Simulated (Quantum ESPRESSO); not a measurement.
# AlN: electron bands

AlN (space group P6₃mc, No. 186), a = 3.113 Å and c = 4.981 Å. The plot shows bands calculated in Quantum ESPRESSO with the PBE functional (a plane-wave cutoff of 980 eV). Dots are the computed points. Zero is the top of the valence band.

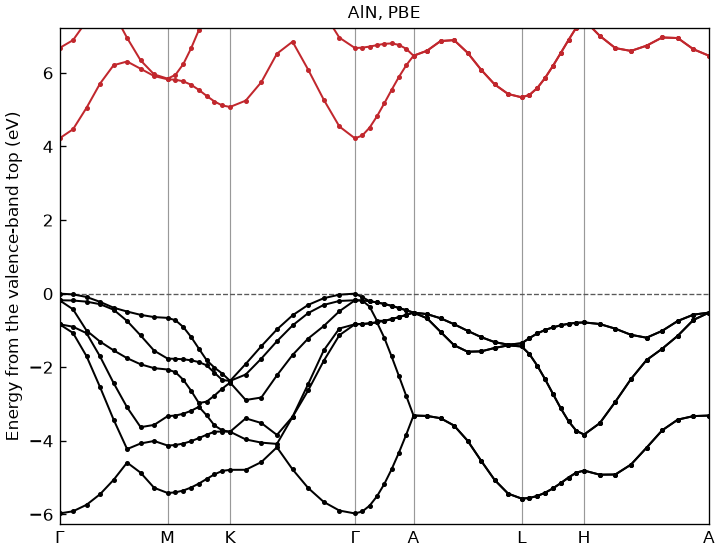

Both band edges lie at Γ on this path. The gap is 4.22 eV and direct on this path, to within 0.01 eV. The top valence bands (6 of them) reach down to −6.0 eV. Gaps from PBE tend to fall short of measured ones, often by a third or more.

| point | highest filled (eV) | lowest empty (eV) | difference (eV) |
| --- | --- | --- | --- |
| Γ | 0.00 | 4.22 | 4.22 |
| M | −0.66 | 5.83 | 6.48 |
| K | −2.37 | 5.07 | 7.45 |
| A | −0.51 | 6.47 | 6.98 |
| L | −1.35 | 5.34 | 6.69 |
| H | −0.78 | 7.44 | 8.22 |

Some of these levels lie outside the frame of the plot.

Wall times in the study that this comes from, which may hold more runs than are used here (Quantum ESPRESSO's pw.x, PBE, AlN, 4 atoms, cutoff 72 Ry), all on 4 MPI ranks of Arm Neoverse V1, shared host:

| run | k-mesh | wall time |
| --- | --- | --- |
| SCF | 6×6×4 | 5.8 s |
| bands at fixed density | – | 4.6 s |

Each time is that of one step. Some steps read the files of earlier runs, which need not all be listed here.

[This study's Quantum ESPRESSO runs used version 7.5.]
